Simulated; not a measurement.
# V_Ce (−1) in a 81-atom cell of CeO2 (Fm-3m), part 2 of 2

Wanted: the geometry of V_Ce at charge −1 in CeO2 (Fm-3m), and the states that it brings. We take a cell of 81 host atoms with 1 Ce taken out.

Plane-wave PAW DFT, PBEsol+U (5 eV); relaxation and single points of a defect supercell at fixed charge in a uniform background.

So far: Set-up; Relaxing the atoms, PBEsol+U (5 eV).

In doubt: a part-filled 4f shell, where there is one, can sit in one of many states (steps 2, 3), so energies may not be the lowest and differences between runs may mislead; derivatives with an open 4f shell can jump between states (steps 2, 3), which bears on forces and vibrations.

### Step 2. Relaxing the atoms, PBEsol+U (5 eV) (continued)

Level of this step: plane-wave PAW DFT, PBEsol+U; relaxation of all atoms of a supercell at fixed charge in a uniform background; PAW set soft_1.

Relaxation path:

```csv
step,energy less that of the first step (eV),largest force component (eV/Å)
1,0.0000,1.9805
2,-1.1170,1.1804
3,-1.9660,0.2002
4,-1.7985,0.6221
5,-2.0073,0.0968
6,-2.0043,0.0876
7,-2.0124,0.0566
8,-2.0096,0.1175
9,-2.0143,0.0214
10,-2.0150,0.0303
11,-2.0149,0.0842
12,-2.0169,0.0328
13,-2.0183,0.0379
14,-2.0173,0.0662
15,-2.0189,0.0335
16,-2.0194,0.0086
17,-2.0194,0.0086
```

Relaxation steps 4, 6, 8, 11, 14 were tried and not accepted.

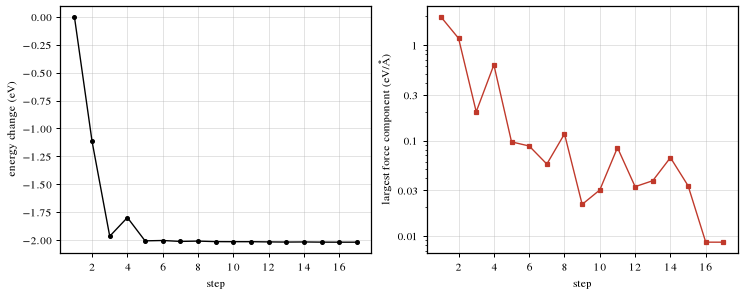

Energy and largest force along the relaxation.

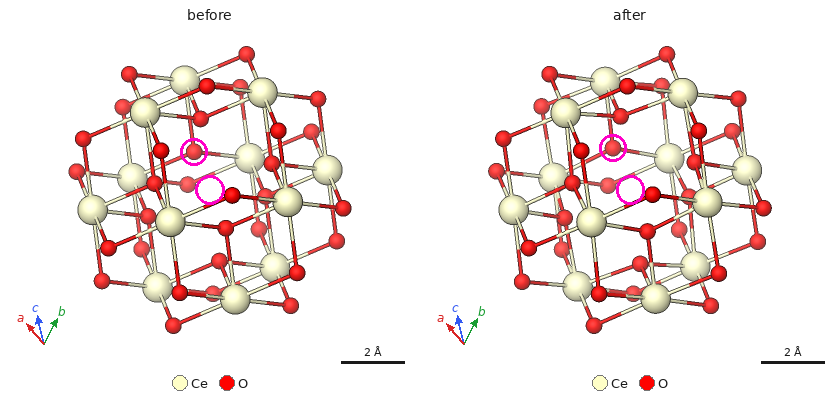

Before and after: the atoms that start within 5 Å of the centre. O36, which moves most, is ringed if it is among them. A ring with no atom in it marks the empty centre.

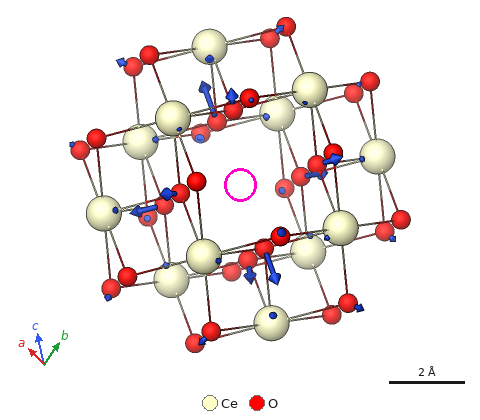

Displacements in the relaxation from the typed sites near the centre, exaggerated, the mean shift taken out; the longest in the cell stands for 0.22 Å. A ring marks the centre wherever it is empty.

The atoms that moved most (Å, from the sites as typed, ahead of the random displacement, the mean shift of all atoms taken out):

```csv
atom,dx,dy,dz,length
O36,0.130,0.129,-0.127,0.223
O68,-0.115,-0.114,0.113,0.198
O44,0.086,-0.084,-0.086,0.148
O62,-0.083,0.085,-0.083,0.145
O60,-0.058,0.063,0.072,0.112
O42,0.062,-0.056,0.071,0.110
O33,-0.055,-0.057,-0.047,0.092
O70,0.049,0.049,0.053,0.087
```

The largest force component ends at 0.0086 eV/Å, within the tolerance of 0.02 eV/Å. The energy fell by 2.02 eV, counted from the randomly displaced start.

Neighbours of the ideal centre at the end:

```csv
atom,distance (Å)
O70,2.431
O33,2.437
O42,2.448
O60,2.459
O44,2.489
O62,2.495
O68,2.540
O36,2.569
```

### Step 3. Single point on the relaxed structure

The energy is taken again at one point at (¼, ¼, ¼), on the same structure. This run also reports how far each state near the gap is spread, and the spin density at the nuclei.

The sampling is now one point at (¼, ¼, ¼).

The input, qm1_M1.semi/input.yaml:

```yaml
crystal:
  checkpoint: "../qm1_M1.relax.run"
  host: checkpoint
total_charge: -1
basis:
  ecutwfc: 420
  xc_grid: 2
hamiltonian:
  xc: pbesol
  hubbard:
    sites: [{ species: Ce, l: f, u_eff: 5.0 }]
    projectors: ortho-atomic
  pseudopotentials: { kind: paw, paw: { folder: soft_1 }, xc_functional: pbe }
kpoints:
  mp_grid: { grid: [1, 1, 1], shift: [0.25, 0.25, 0.25] }
magnetization:
  spin_polarized: true
  initial_magnetization: 1
  spin_locking: { lock_magnetization: hard }
scf:
  occupations: { method: fermi_dirac, width: 0.01 }
  max_iter: 80
output:
  forces: true
  charged_corrections:
    epsilon: 6.59
    static_epsilon: 24.95
    defect_position: [0.666667, 0.333333, 0.666667]
  eigenvalues: true
  eigenstates: { localisation: true }
  populations: true
  efg: {}
  write_density: true
  write_potential: true
  volumetric_format: npy
checkpoint:
  read: "../qm1_M1.relax.run"
  write: "../qm1_M1.semi.run"
  compress: false
  write_wavefunctions: false
  write_every: 100000
```

The run is started by

```console
$ dft run input.yaml --threads 4 --pin off --max-ram 17899MiB --backend cpu --events-out ev --progress --plain --runs-dir out
```

Numbers of over 12 decimals in the logs are rounded to 6 here.

What it wrote:

```text
[...]
crystal.checkpoint: the structure is that of <dir>, a `relax` run, at its step 17: its result, under pbesol at a charge of -1 e; 80 atoms read, 0 with a starting moment; crystal.structure_sha256 for this input is
band count auto-derived: 542, from the close of a first SCF at 399 (N_el = 637.0; filled up to band 319; 399 by the electrons, moments and atoms)
Ce: output.efg is read without spin–orbit coupling, which moves field gradients at and beside such atoms by some per cent and up to a factor of two; PAW files take it under magnetization.noncollinear and magnetization.spin_orbit
[...]
Crystal: 80 atoms, lattice volume = 1071.335 Å³
Basis set: ecut = 420 eV, 20875 PW (Γ), exchange–correlation on 160×160×160 points (8 copies of the dense FFT grid, shifted against one another)
Bands: 399, of which v1, the nominal top of the filled ones, is band 319 counted from 1 (318 counted from 0)
Symmetry: 1 space group operations
[...]
k-points: 1
[...]
Starting moments: Σ|m| = 1 μB on 80 of 80 sites; this step starts from the density that it was given
[...]
SCF iter  13: F=-198961.008993 eV  HF=-198961.008993 eV  |F-HF|=1.07e-8  |Δ(HF+E_count)|=  4.07e-10  Δρ=1.25e-6 (↑1.25e-6 ↓1.11e-6)  dr2=1.92e-8  dr2_m=9.74e-9  M=1.000 μB ∫|m|=2.779 μB  ethr=1.57e-11  ⟨swp⟩=13.5  Hψ=3619  notcnv=0
SCF 1, on 399 bands, converged in 13 iterations: F = -198961.008993 eV; the run's SCF on all bands comes behind
[...]
The result of the SCF on 399 bands, without a stress, told ahead of the SCF on all bands, whose result is the run's:
SCF converged after 13 iterations
Stability checked in part: among states of this total moment the steps that led to this state did not find it unstable. No probe was made; neither looks for a lower state of another moment (fixed_total_moment; see scf.lower_state_search)
Magnetization: 1.0000 μB (319.0000 up, 318.0000 down)
Absolute magnetization: 2.8188 μB (∫|ρ↑−ρ↓|, with the PAW one-centre terms)
[...]
Per-site moments (μB) at R_I (Å): [(0.00136355, 0.950156), (0.00423905, 0.959954), (0.000946023, 0.964946), [... 77 left out ...]
Free energy (F): -198961.008993 eV
[...]
Internal energy: -198961.007588 eV  (E = F + TS)
E sigma→0 (E₀):  -198961.008291 eV
Entropy (-TS):   -0.001405 eV (-0.018 meV/atom)
Fermi energy:    10.505077 (↑ 10.502590, ↓ 10.505098) eV
[...]
--- Forces (eV/Å), atoms counted from 1 ---
  atom   1  Ce     0.00179488     0.01320346    -0.01263529
  atom   2  O     -0.00437488    -0.00792195     0.00163080
  [... 30 atoms left out ...]
  atom  33  O     -0.01010831    -0.00551570    -0.01653182
  [... 2 atoms left out ...]
  atom  36  O     -0.00645900    -0.00282578     0.01926935
  atom  37  Ce    -0.00602836    -0.04138704     0.01128531
  [... 4 atoms left out ...]
  atom  42  O      0.00943345    -0.00305133     0.00807192
  [... 1 atom left out ...]
  atom  44  O     -0.00002766    -0.00988933    -0.00211587
  [... 7 atoms left out ...]
  atom  52  Ce    -0.01986822     0.03108113    -0.01004164
  [... 7 atoms left out ...]
  atom  60  O     -0.00132645     0.00980932     0.00522005
  [... 1 atom left out ...]
  atom  62  O     -0.00816846     0.00324435    -0.00745588
  [... 5 atoms left out ...]
  atom  68  O     -0.00186095    -0.00739378    -0.01747544
  [... 1 atom left out ...]
  atom  70  O      0.00474893     0.00526479     0.01148366
  [... 10 atoms left out ...]
  max |Σ_I F_I| component: 4.44e-5 eV/Å
--- PAW observables at the nuclei: V_zz in 10²¹ V/m², potentials from the cell's mean, atoms counted from 1 ---
  [... 64 lines on atoms farther from the defect left out ...]
  atom  33  O  V_zz =   +10.271341   η = 0.0502   by run symmetry: allowed
            electrostatic potential = -628.419780 V   contact ρ = 2150.498288 e/Å³   contact ρ_s (e/Å³): all electrons -0.204998, valence -0.824274
  [... 4 lines on atoms farther from the defect left out ...]
  atom  36  O  V_zz =    -0.593194   η = 0.7775   by run symmetry: allowed
[...]
atom  37  Ce V_zz =    -3.669835   η = 0.9517   by run symmetry: allowed
[...]
atom  42  O  V_zz =    +7.862704   η = 0.1149   by run symmetry: allowed
[...]
atom  44  O  V_zz =    +2.671514   η = 0.6651   by run symmetry: allowed
[...]
atom  52  Ce V_zz =    -2.170996   η = 0.6222   by run symmetry: allowed
[...]
atom  60  O  V_zz =    +7.847382   η = 0.1166   by run symmetry: allowed
[...]
atom  62  O  V_zz =    +2.720059   η = 0.6613   by run symmetry: allowed
[...]
atom  68  O  V_zz =    +0.786440   η = 0.5876   by run symmetry: allowed
[...]
atom  70  O  V_zz =    +7.052421   η = 0.3236   by run symmetry: allowed
[...]
--- Charged-cell corrections in eV (Makov–Payne, q = -1.000 e, ε = 6.590 of the electrons, 24.950 with the ions) ---
[...]
E_corr1          = +0.308390  (monopole, q²α_M/2εL)
  F Makov-Payne    = n/a  (the rows are of the electrons' constant alone; dft place-levels tells what screens the charge)
[...]
--- Band table (eV) ---
[...]
Bands: 542, of which v1, the nominal top of the filled ones, is band 319 counted from 1 (318 counted from 0)
[...]
SCF iter   5: F=-198961.008993 eV  HF=-198961.008993 eV  |F-HF|=1.80e-8  |Δ(HF+E_count)|=   1.75e-9  Δρ=7.83e-7 (↑7.83e-7 ↓5.45e-7)  dr2=2.01e-8  dr2_m=8.75e-10  M=1.000 μB ∫|m|=2.779 μB  ethr=1.00e-12  ⟨swp⟩=6.0  Hψ=5121  notcnv=0
SCF 2 converged in 5 iterations: F = -198961.008993 eV  dr2 = 2.01e-8
SCF converged after 18 iterations (13 of them on 399 bands)
[...]
Magnetization: 1.0000 μB (319.0000 up, 318.0000 down)
Absolute magnetization: 2.8188 μB (∫|ρ↑−ρ↓|, with the PAW one-centre terms)
[...]
Per-site moments (μB) at R_I (Å): [(0.00136437, 0.950156), (0.00423836, 0.959954), (0.000941311, 0.964946), [... 77 left out ...]
Free energy (F): -198961.008993 eV
[...]
Internal energy: -198961.007589 eV  (E = F + TS)
E sigma→0 (E₀):  -198961.008291 eV
Entropy (-TS):   -0.001404 eV (-0.018 meV/atom)
Fermi energy:    10.505088 (↑ 10.502571, ↓ 10.505110) eV
[...]
--- Forces (eV/Å), atoms counted from 1 ---
  atom   1  Ce     0.00179912     0.01319906    -0.01263251
  atom   2  O     -0.00437799    -0.00791175     0.00164019
  [... 30 atoms left out ...]
  atom  33  O     -0.01009459    -0.00556555    -0.01652911
  [... 2 atoms left out ...]
  atom  36  O     -0.00646032    -0.00284159     0.01927120
  atom  37  Ce    -0.00595824    -0.04131321     0.01120390
  [... 4 atoms left out ...]
  atom  42  O      0.00944155    -0.00306706     0.00804400
  [... 1 atom left out ...]
  atom  44  O     -0.00003282    -0.00986257    -0.00209160
  [... 7 atoms left out ...]
  atom  52  Ce    -0.01980439     0.03100134    -0.00996701
  [... 7 atoms left out ...]
  atom  60  O     -0.00133972     0.00981831     0.00520106
  [... 1 atom left out ...]
  atom  62  O     -0.00816464     0.00329483    -0.00744485
  [... 5 atoms left out ...]
  atom  68  O     -0.00185698    -0.00739138    -0.01746622
  [... 1 atom left out ...]
  atom  70  O      0.00475973     0.00527264     0.01148523
  [... 10 atoms left out ...]
  max |Σ_I F_I| component: 1.00e-4 eV/Å
[...]
atom  33  O  V_zz =   +10.270687   η = 0.0502   by run symmetry: allowed
[...]
atom  36  O  V_zz =    -0.593271   η = 0.7776   by run symmetry: allowed
[...]
atom  37  Ce V_zz =    -3.669824   η = 0.9517   by run symmetry: allowed
[...]
atom  42  O  V_zz =    +7.862825   η = 0.1149   by run symmetry: allowed
[...]
atom  44  O  V_zz =    +2.672139   η = 0.6650   by run symmetry: allowed
[...]
atom  52  Ce V_zz =    -2.170887   η = 0.6223   by run symmetry: allowed
[...]
atom  60  O  V_zz =    +7.847522   η = 0.1166   by run symmetry: allowed
[...]
atom  62  O  V_zz =    +2.719831   η = 0.6614   by run symmetry: allowed
[...]
atom  68  O  V_zz =    +0.786981   η = 0.5873   by run symmetry: allowed
[...]
atom  70  O  V_zz =    +7.052233   η = 0.3236   by run symmetry: allowed
[...]
E_corr1          = +0.308390  (monopole, q²α_M/2εL)
[...]
--- Band table (eV) ---
  [... further k-points left out ...]
Occupation matrices written to <dir>
--- Löwdin populations: 80 sites ---
  site symbol       q [e]    m [muB]
     0     Ce     11.0486     0.0009
     1      O      6.4638     0.0044
  [... 30 atoms left out ...]
    32      O      6.3498    -0.4434
  [... 2 atoms left out ...]
    35      O      6.4036     0.0606
    36     Ce     11.0254    -0.0007
  [... 4 atoms left out ...]
    41      O      6.3673     0.3788
  [... 1 atom left out ...]
    43      O      6.4003    -0.0011
  [... 7 atoms left out ...]
    51     Ce     11.0284    -0.0243
  [... 7 atoms left out ...]
    59      O      6.3672     0.3790
  [... 1 atom left out ...]
    61      O      6.4002     0.0099
  [... 5 atoms left out ...]
    67      O      6.4036     0.0017
  [... 1 atom left out ...]
    69      O      6.3683     0.4027
  [... 10 atoms left out ...]
  spilling = 0.002398 (of n_electrons = 637.000000)
```

The job ended after 5.3 min (4 threads of Arm Neoverse V2, shared host; peak memory 5.5 GiB).

Under PBEsol+U (5 eV) at one point at (¼, ¼, ¼) the largest force component on this structure is 0.04 eV/Å.

States next to the filling edge at the first k-point, on the run's own zero (eigenstates.tsv). The participation number counts the atoms that a state is spread over, of 80; bands count from 0.

```csv
spin,band,energy (eV),occupation,participation,largest share on,share
down,312,10.245,1.00,49.3,O62,0.05
down,313,10.261,1.00,48.7,O70,0.06
down,314,10.355,1.00,43.7,O36,0.08
down,315,10.367,1.00,55.8,O44,0.03
down,316,10.388,1.00,28.2,O62,0.10
down,317,10.462,0.99,21.7,O36,0.15
down,318,10.549,0.01,14.6,O60,0.16
down,319,10.666,0.00,7.6,O70,0.28
down,320,12.812,0.00,24.5,Ce34,0.07
down,321,12.828,0.00,23.2,Ce31,0.08
down,322,12.844,0.00,20.0,Ce22,0.07
up,313,10.240,1.00,43.7,O36,0.06
up,314,10.286,1.00,53.0,O68,0.05
up,315,10.303,1.00,37.9,O44,0.07
up,316,10.336,1.00,42.2,O36,0.07
up,317,10.373,1.00,39.1,O44,0.08
up,318,10.411,1.00,26.6,O36,0.12
up,319,10.594,0.00,6.4,O33,0.36
up,320,12.816,0.00,25.3,Ce25,0.06
up,321,12.835,0.00,23.2,Ce31,0.09
up,322,12.845,0.00,20.7,Ce72,0.07
up,323,12.852,0.00,20.0,Ce34,0.08
```

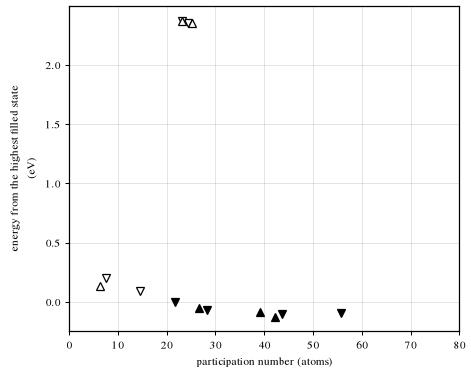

States next to the filling edge at the first k-point: energy against spread. Filled marks are occupied, open marks empty; triangles up and down are the spins.

Under PBEsol+U (5 eV) at one point at (¼, ¼, ¼), the highest filled state is spin down, spread over 22 of 80 atoms, and the lowest empty one, 0.09 eV above it, is spin down, spread over 15 of 80 atoms.

Löwdin populations of the atoms near the centre, and their excess over far atoms of the same element, which can also hold differences between inequivalent host sites (the log counts sites from 0):

```csv
atom,distance from the centre (Å),electrons,excess
O70,2.43,6.368,-0.099
O33,2.44,6.350,-0.118
O42,2.45,6.367,-0.100
O60,2.46,6.367,-0.100
O44,2.49,6.400,-0.067
O62,2.50,6.400,-0.067
O68,2.54,6.404,-0.064
O36,2.57,6.404,-0.064
```

The largest moments in the atoms' spheres: O33 -0.40, O70 0.37, O60 0.34, O42 0.34, O36 0.06, O14 0.04 μB.

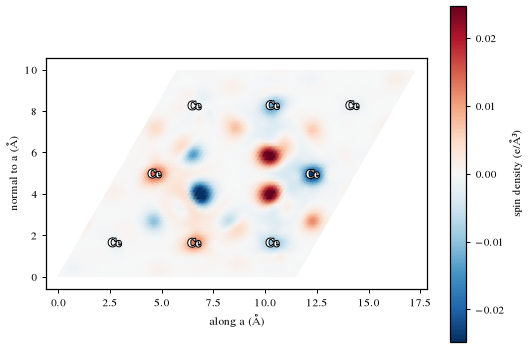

Spin density in the ac plane at fractional y = 0.333, through the centre, with atoms of Ce within 0.45 Å of it.

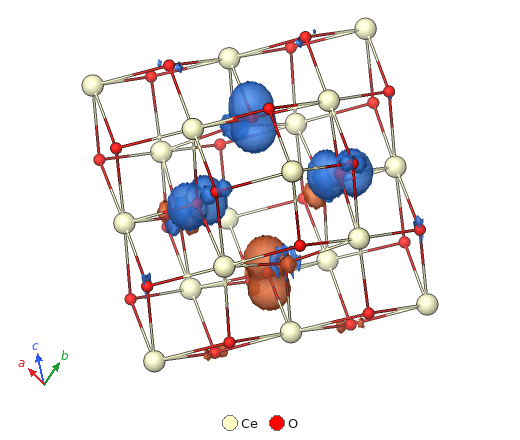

Surfaces of spin density = ±0.054 e/Å³, which hold about 50 % of the integral of its size. The two colours are the two signs. Atoms within 5.5 Å of the centre are drawn.

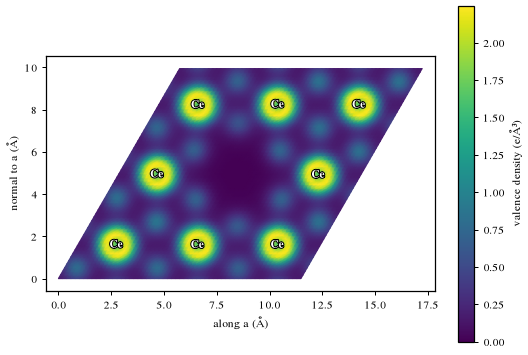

Valence density in the ac plane at fractional y = 0.333, through the centre, with atoms of Ce within 0.45 Å of it. It is the smooth field of the valence electrons, not physical close to the nuclei.

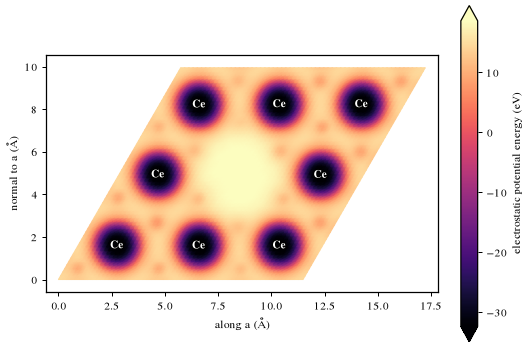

Electrostatic potential energy in the ac plane at fractional y = 0.333, through the centre, with atoms of Ce within 0.45 Å of it. With pseudopotentials it is smooth inside the atoms' cores, unlike the true potential.

From the caveats of place-levels on the PBEsol+U (5 eV) run of this state at one point at (¼, ¼, ¼), each cut to its opening words:

- charge −1 (1 μB): how wide its charge is, is not read beside other atoms or cores, and a band state would take no correction
- charge −1 (1 μB): its displacements don't fall off away from the defect: farther atoms stand 0.014 Å off the host's places

### Step 4. Summary of results

* charge: −1
* total moment: 1.00 μB, locked in the input
* energy gained in the first finished relaxation of this state as set up: 2.02 eV, from the randomly displaced start
* largest displacement from the ideal sites: 0.22 Å
* atoms nearest to the centre: O 2.43, O 2.44, O 2.45, O 2.46, O 2.49, O 2.50, O 2.54 Å
* highest filled state at the first k-point: spin down, spread over 22 of 80 atoms
* lowest empty state at the first k-point: 0.09 eV above it, spin down, spread over 15 of 80 atoms
* largest moment in an atom's sphere: -0.40 μB on O33, 2.4 Å from the centre; 1 other comes within a tenth of that

At charge −1 the cell relaxes by 2.02 eV from its start (a figure that depends in part on that start) in its first finished relaxation; after the last one (PBEsol+U (5 eV)) atoms stand up to 0.22 Å from the ideal sites; at the first k-point the highest filled state is spread over 22 of 80 atoms and the lowest empty one lies 0.09 eV above it. place-levels (PBEsol+U (5 eV)) holds charge −1 at 1 μB, and puts (0/−1) at 0.29 eV (no change of the lowest state) and (−1/−2) at 0.18 eV (no change of the lowest state) above the valence top, with a gap of 2.29 eV. The energy fell by 2.019 eV from the randomly displaced start; against the sites as typed, O36 ends farthest off, by 0.22 Å, once the mean shift is taken out. Keep in mind: one k-point off the zone centre stands for the whole zone; gap and trapping depend on the U chosen (Ce f 5.0 eV); spin–orbit coupling, which can matter with heavy atoms, is left out.

[Logs are printed without paths, hosts, clocks, repeated set-up lines and the standing remarks that a program may print on its own settings, such as how far it seeks lower states.]

[Hosts, paths, dates, database ids (printed as entryN), source tags and the programs' standing remarks are cut or masked in the printed files.]

[A defect's name tells the site on which it was built; relaxed atoms can leave that site.]

[For some hosts the program warned that the k-mesh of the response run may be too coarse for force constants and the static dielectric constant; such warnings are not shown here.]
